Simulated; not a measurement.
# Y_Sn (0) in a 56-atom cell of Sr2SnO4 (I4/mmm), part 2 of 2

How does the lattice of Sr2SnO4 (I4/mmm) respond to Y_Sn at charge 0, and which states lie at the filling edge? The model is a cell of 56 host atoms with 1 Sn taken out and 1 Y put in.

Plane-wave PAW DFT, PBEsol; relaxation and single points of a defect supercell.

So far: Starting point; Relaxing the atoms, PBEsol.

## 2. Relaxing the atoms, PBEsol (continued)

Level of this step: plane-wave PAW DFT, PBEsol; relaxation of all atoms of a defect supercell.

Relaxation path:

```csv
step,energy less that of the first step (eV),largest force component (eV/Å)
1,0.0000,4.4043
2,-0.6894,1.1505
3,-1.3299,0.2515
4,-1.5111,0.3670
5,-1.8675,0.2864
6,-2.2352,0.0893
7,-2.2696,0.0284
8,-2.2716,0.0101
```

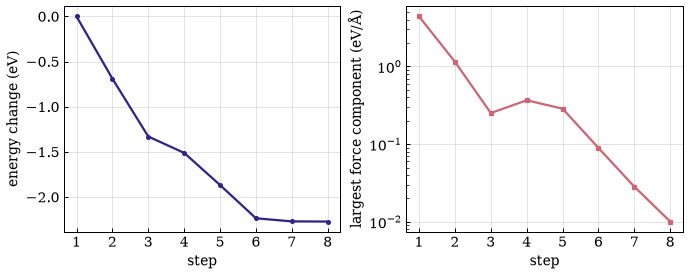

Energy and largest force along the relaxation.

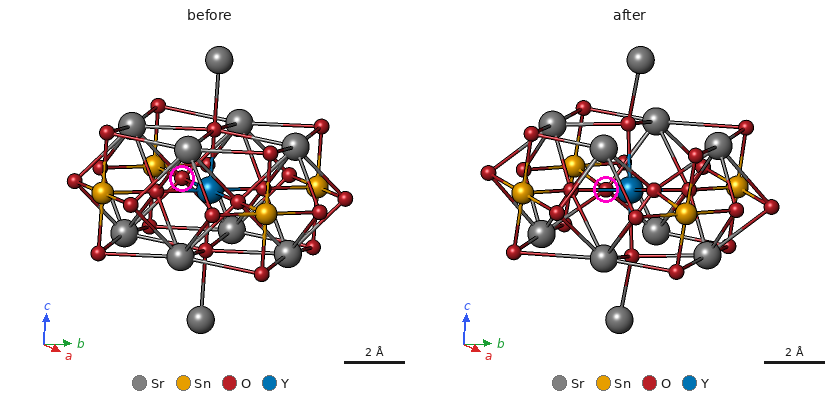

Before and after: the atoms that start within 5 Å of the centre. O27, which moves most, is ringed if it is among them.

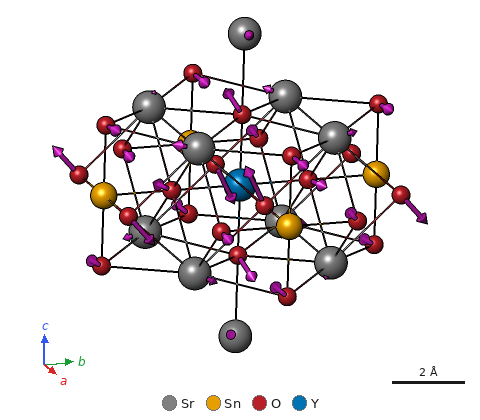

Displacements in the relaxation from the typed sites near the centre, exaggerated, the mean shift taken out; the longest in the cell stands for 0.48 Å.

The atoms that moved most (Å, from the sites as typed, ahead of the random displacement, the mean shift of all atoms taken out):

```csv
atom,dx,dy,dz,length
O27,-0.082,0.228,-0.420,0.485
O55,0.082,-0.228,0.420,0.485
O22,0.446,0.004,-0.113,0.460
O24,-0.445,-0.005,0.113,0.459
O52,0.378,0.005,0.001,0.378
O50,-0.377,-0.004,0.000,0.377
O13,-0.016,-0.250,0.281,0.376
O41,0.015,0.249,-0.281,0.376
```

The largest force component ends at 0.0101 eV/Å, within the tolerance of 0.02 eV/Å. The energy fell by 2.27 eV, counted from the randomly displaced start.

Neighbours of Y20 at the end:

```csv
atom,distance (Å)
O12,2.118
O26,2.118
O55,2.165
O27,2.165
O22,2.218
O24,2.218
Sr1,3.379
Sr45,3.379
Sr31,3.420
Sr15,3.421
```

## 3. Single point on the relaxed structure

This run also reports how far each state near the gap is spread, and the spin density at the nuclei.

q0_M1.point/input.yaml

```yaml
crystal:
  checkpoint: "../q0_M1.relax.run"
  host: checkpoint
basis:
  ecutwfc: 420
  xc_grid: 2
hamiltonian:
  xc: pbesol
kpoints:
  mp_grid: { grid: [1, 1, 1], shift: [0.25, 0.25, 0.25] }
magnetization:
  spin_polarized: true
  initial_magnetization: 1
  spin_locking: { lock_magnetization: hard }
scf:
  occupations: { method: fixed }
  max_iter: 100
output:
  forces: true
  eigenvalues: true
  charged_corrections:
    epsilon: [3.97, 3.97, 4.06]
    static_epsilon: [40.36, 40.36, 12.61]
    defect_position: [0.25, 0.75, 0.5]
  eigenstates: { localisation: true }
  populations: true
  efg: {}
  band_densities: [{ bands: [v1, v1] }, { bands: [c1, c1] }]
  write_density: true
  write_potential: true
  volumetric_format: npy
  elf: true
checkpoint:
  read: "../q0_M1.relax.run"
  write: "../q0_M1.point.run"
  compress: false
  write_wavefunctions: false
  write_every: 100000
```

The run is started by

```bash
dft run input.yaml --threads 4 --pin off --max-ram 6594MiB --backend cpu --events-out ev --progress --plain --runs-dir out
```

Numbers of over 12 decimals in the logs are rounded to 6 here.

Log:

```text
[...]
crystal.checkpoint: the structure is that of <dir>, a `relax` run, at its step 8: its result, under pbesol at a charge of 0 e; 56 atoms read, 0 with a starting moment; crystal.structure_sha256 for this input is
Sr, Y, Sn: output.efg is read without spin–orbit coupling, which moves field gradients at and beside such atoms by some per cent and up to a factor of two; PAW files take it under magnetization.noncollinear and magnetization.spin_orbit
[...]
Crystal: 56 atoms, lattice volume = 825.109 Å³
Basis set: ecut = 420 eV, 16097 PW (Γ), exchange–correlation on 120×120×180 points (8 copies of the dense FFT grid, shifted against one another)
Bands: 287, of which v1, the nominal top of the filled ones, is band 231 counted from 1 (230 counted from 0)
Symmetry: 1 space group operations
[...]
k-points: 1
[...]
Stability of the state it starts from, as read at its close in the collinear treatment: not read negative (Ritz values of 1 − χ₀K, real part plus size of imaginary part, from 0.99 to 1.1, by its mixing steps under no symmetry); [...]
Starting moments: Σ|m| = 1 μB on 56 of 56 sites; this step starts from the density that it was given
[...]
SCF iter   1: F=—  HF=-119324.610993 eV  |F-HF|=—  |Δ(HF+E_count)|=         —  Δρ=3.42e-7 (↑2.79e-7 ↓3.42e-7)  dr2=3.26e-9  dr2_m=5.12e-11  M=1.000 μB ∫|m|=1.140 μB  β_m=0.30  ethr=2.24e-12  ⟨swp⟩=3.5  Hψ=1410  notcnv=0
[...]
SCF iter   2: F=-119324.610993 eV  HF=-119324.610993 eV  |F-HF|=1.15e-9  |Δ(HF+E_count)|=  7.28e-10  Δρ=2.46e-7 (↑2.02e-7 ↓2.46e-7)  dr2=1.66e-9  dr2_m=4.18e-11  M=1.000 μB ∫|m|=1.140 μB  ethr=1.00e-12  ⟨swp⟩=7.0  Hψ=2568  notcnv=0
SCF 1 converged in 2 iterations: F = -119324.610993 eV  dr2 = 1.66e-9
[...]
SCF converged after 2 iterations
[...]
Magnetization: 1.0000 μB (231.0000 up, 230.0000 down)
Absolute magnetization: 1.1395 μB (∫|ρ↑−ρ↓|, with the PAW one-centre terms)
[...]
Per-site moments (μB) at R_I (Å): [(-0.000538655, 0.988315), (-6.498228914604082e-5, 0.982267), (-0.000230876, 0.991132), [... 53 left out ...]
Free energy (F): -119324.610993 eV
[...]
Internal energy: -119324.610993 eV  (E = F + TS)
E sigma→0 (E₀):  -119324.610993 eV
Fermi energy:    8.222889 (↑ 8.160166, ↓ 8.222889) eV
[...]
--- Forces (eV/Å), atoms counted from 1 ---
  atom   1  Sr     0.00539026    -0.00023614     0.00159406
  atom   2  Sr     0.00004051    -0.00170692     0.00327562
  [... 9 atoms left out ...]
  atom  12  O      0.00428769     0.00335128     0.00025023
  [... 7 atoms left out ...]
  atom  20  Y      0.00018705    -0.00025720     0.00013598
  [... 1 atom left out ...]
  atom  22  O      0.00020057    -0.00145904    -0.00968801
  [... 1 atom left out ...]
  atom  24  O     -0.00135589     0.00209762     0.00939088
  [... 1 atom left out ...]
  atom  26  O     -0.00326033    -0.00011649    -0.00088387
  atom  27  O     -0.00434119    -0.00529258    -0.00053930
  [... 3 atoms left out ...]
  atom  31  Sr     0.00059532     0.00110510     0.00146487
  [... 13 atoms left out ...]
  atom  45  Sr    -0.00328724     0.00091315    -0.00114995
  [... 9 atoms left out ...]
  atom  55  O      0.00057175     0.00426761     0.00204862
  [... 1 atom left out ...]
  max |Σ_I F_I| component: 3.67e-6 eV/Å
--- PAW observables at the nuclei: V_zz in 10²¹ V/m², potentials from the cell's mean, atoms counted from 1 ---
  atom   1  Sr V_zz =    -7.934635   η = 0.7028   by run symmetry: allowed
            electrostatic potential = -5512.399915 V   contact ρ = 400381.870741 e/Å³   contact ρ_s (e/Å³): all electrons -0.087447, valence -0.086483
  [... 20 lines on atoms farther from the defect left out ...]
  atom  12  O  V_zz =    +3.472963   η = 0.2071   by run symmetry: allowed
[...]
atom  20  Y  V_zz =    +8.681550   η = 0.5283   by run symmetry: allowed
[...]
atom  22  O  V_zz =    +5.546101   η = 0.2633   by run symmetry: allowed
[...]
atom  24  O  V_zz =    +5.535670   η = 0.2622   by run symmetry: allowed
[...]
atom  26  O  V_zz =    +3.475239   η = 0.2069   by run symmetry: allowed
[...]
atom  27  O  V_zz =    +3.752355   η = 0.8229   by run symmetry: allowed
[...]
atom  31  Sr V_zz =    -6.091672   η = 0.2587   by run symmetry: allowed
[...]
atom  45  Sr V_zz =    -7.938253   η = 0.7039   by run symmetry: allowed
[...]
atom  55  O  V_zz =    +3.756784   η = 0.8198   by run symmetry: allowed
[...]
--- Band table (eV) ---
[...]
--- Löwdin populations: 56 sites ---
  site symbol       q [e]    m [muB]
     0     Sr      8.2568    -0.0013
     1     Sr      8.2606    -0.0003
  [... 9 atoms left out ...]
    11      O      6.9083     0.0193
  [... 7 atoms left out ...]
    19      Y     10.3114    -0.0141
  [... 1 atom left out ...]
    21      O      7.0008     0.2550
  [... 1 atom left out ...]
    23      O      7.0008     0.2550
  [... 1 atom left out ...]
    25      O      6.9084     0.0193
    26      O      6.9087     0.0612
  [... 3 atoms left out ...]
    30     Sr      8.2601    -0.0014
  [... 13 atoms left out ...]
    44     Sr      8.2568    -0.0013
  [... 9 atoms left out ...]
    54      O      6.9088     0.0609
  [... 1 atom left out ...]
  spilling = 0.012235 (of n_electrons = 461.000000)
--- Band densities, each state counted as filled ---
  window                                       electrons  max residual (eV)  cut levels
  bands: [v1, v1]                    1.000000 + 1.000000             6.8e-6           0
  bands: [c1, c1]                    1.000000 + 1.000000             9.4e-6           0
```

Elapsed: 31 s, on 4 threads of Arm Neoverse V2, shared host; peak memory 2.4 GiB; 1.9 min of CPU time.

From eigenstates.tsv, first k-point; energies on the run's zero. The participation number counts the atoms that a state is spread over, of 56; bands count from 0.

```csv
spin,band,energy (eV),occupation,participation,largest share on,share
down,224,8.106,1.00,30.2,O23,0.05
down,225,8.119,1.00,20.2,O54,0.09
down,226,8.144,1.00,14.9,O8,0.15
down,227,8.153,1.00,27.6,O8,0.06
down,228,8.195,1.00,19.1,O52,0.12
down,229,8.223,1.00,16.9,O24,0.11
down,230,8.320,0.00,8.4,O22,0.22
down,231,12.124,0.00,27.1,Sn5,0.07
down,232,12.780,0.00,24.0,Sn34,0.12
down,233,13.518,0.00,42.0,Sr2,0.03
down,234,13.669,0.00,43.8,Sr17,0.03
up,225,8.085,1.00,27.1,O54,0.05
up,226,8.092,1.00,24.5,O50,0.07
up,227,8.111,1.00,17.5,O8,0.13
up,228,8.118,1.00,28.9,O51,0.05
up,229,8.155,1.00,23.7,O9,0.07
up,230,8.160,1.00,15.9,O41,0.11
up,231,12.116,0.00,27.1,Sn5,0.07
up,232,12.770,0.00,24.0,Sn34,0.12
up,233,13.516,0.00,42.0,Sr2,0.03
up,234,13.665,0.00,44.0,Sr17,0.03
up,235,13.743,0.00,31.8,Sn5,0.08
```

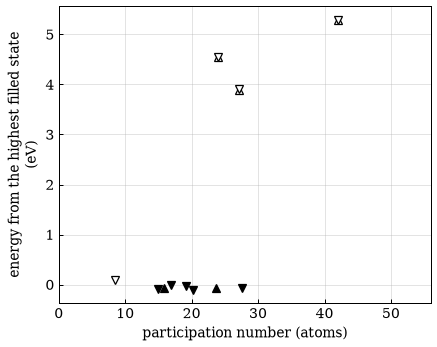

States next to the filling edge at the first k-point: energy against spread. Filled marks are occupied, open marks empty; triangles up and down are the spins.

Under PBEsol at one point at (¼, ¼, ¼), the highest filled state is spin down, spread over 17 of 56 atoms, and the lowest empty one, 0.10 eV above it, is spin down, spread over 8 of 56 atoms.

Valence electrons by atom (Löwdin), nearest atoms first, with the excess over far atoms of the same element, which can also hold differences between inequivalent host sites (the log counts sites from 0):

```csv
atom,distance from the centre (Å),electrons,excess
Y20,0.00,10.311,-
O26,2.12,6.908,-0.148
O12,2.12,6.908,-0.148
O55,2.16,6.909,-0.147
O27,2.17,6.909,-0.147
O24,2.22,7.001,-0.055
O22,2.22,7.001,-0.055
Sr45,3.38,8.257,-0.004
```

The largest moments in the atoms' spheres: O22 0.23, O24 0.23, O50 0.08, O52 0.07, O27 0.05, O55 0.05 μB.

Isotropic hyperfine couplings from the contact spin densities (Fermi contact term with core polarisation, no dipolar part), the largest:

```csv
atom,isotope,distance from the centre (Å),contact spin density (e/Å³),A (MHz)
Sn48,119Sn,4.06,-0.325,80.8
Sn6,119Sn,4.06,-0.104,25.7
Sn19,119Sn,6.88,-0.0721,17.9
Sn33,119Sn,6.87,-0.0719,17.9
Sn5,119Sn,6.89,-0.0717,17.8
Sn47,119Sn,6.88,-0.0717,17.8
Sn34,119Sn,5.74,-0.0523,13.0
Y20,89Y,0.00,-0.296,9.7
O24,17O,2.22,0.0806,-7.2
O22,17O,2.22,0.0805,-7.2
```

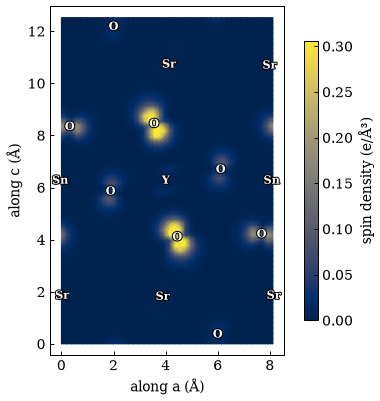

Spin density in the ac plane at fractional y = 0.750, through the centre, with atoms of Sr and Y and O and Sn within 0.45 Å of it.

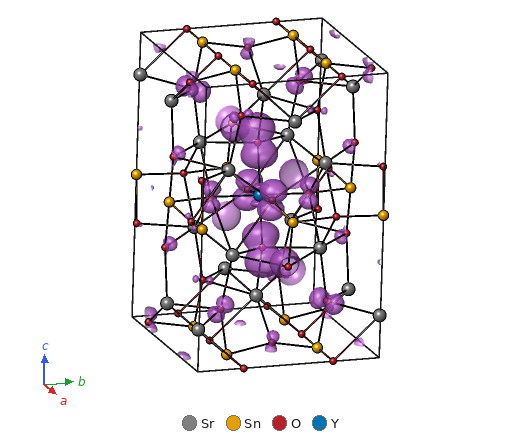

Surface of spin density = 0.01 e/Å³, which holds about 70 % of the integral of its size.

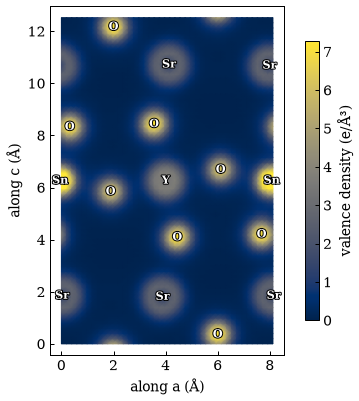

Valence density in the ac plane at fractional y = 0.750, through the centre, with atoms of Sr and Y and O and Sn within 0.45 Å of it. It is the smooth field of the valence electrons, not physical close to the nuclei.

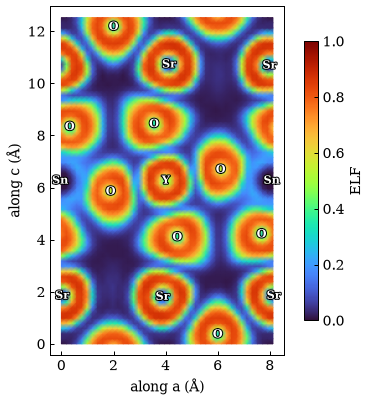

ELF in the ac plane at fractional y = 0.750, through the centre, with atoms of Sr and Y and O and Sn within 0.45 Å of it. It is the smooth field of the valence electrons, not physical close to the nuclei.

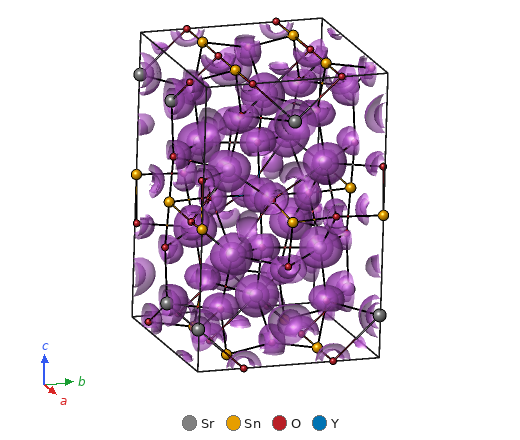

Surface of ELF = 0.81.

## 4. Results

```json
{
  "charge": "0",
  "total moment": "1.00 μB, locked in the input",
  "energy gained in the first finished relaxation of this state as set up": "2.27 eV, from the randomly displaced start",
  "largest displacement from the ideal sites": "0.48 Å",
  "neighbours of Y20": "O 2.12, O 2.12, O 2.17, O 2.17, O 2.22, O 2.22 Å",
  "move of Y20 off its site": "0.00 Å",
  "highest filled state at the first k-point": "spin down, spread over 17 of 56 atoms",
  "lowest empty state at the first k-point": "0.10 eV above it, spin down, spread over 8 of 56 atoms",
  "largest moment in an atom's sphere": "0.23 μB on O22; 1 other comes within a tenth of that",
  "largest contact hyperfine coupling": "81 MHz (119Sn, Sn48)"
}
```

At charge 0 the cell relaxes by 2.27 eV from its start (a figure that depends in part on that start) in its first finished relaxation; after the last one (PBEsol) atoms stand up to 0.48 Å from the ideal sites; at the first k-point the highest filled state is spread over 17 of 56 atoms and the lowest empty one lies 0.10 eV above it. The energy fell by 2.272 eV from the randomly displaced start; against the sites as typed, O27 ends farthest off, by 0.48 Å, once the mean shift is taken out. Limits: one k-point off the zone centre stands for the whole zone; the images are only 8.1 Å apart; PBEsol makes the gap too small and tends to spread out bound carriers; spin–orbit coupling, which can matter with heavy atoms, is left out.

[Logs are printed without paths, hosts, clocks, repeated set-up lines and the standing remarks that a program may print on its own settings, such as how far it seeks lower states.]

[Hosts, paths, dates, database ids (printed as entryN), source tags and the programs' standing remarks are cut or masked in the printed files.]

[A defect's name tells the site on which it was built; relaxed atoms can leave that site.]

[For some hosts the program warned that the k-mesh of the response run may be too coarse for force constants and the static dielectric constant; such warnings are not shown here.]
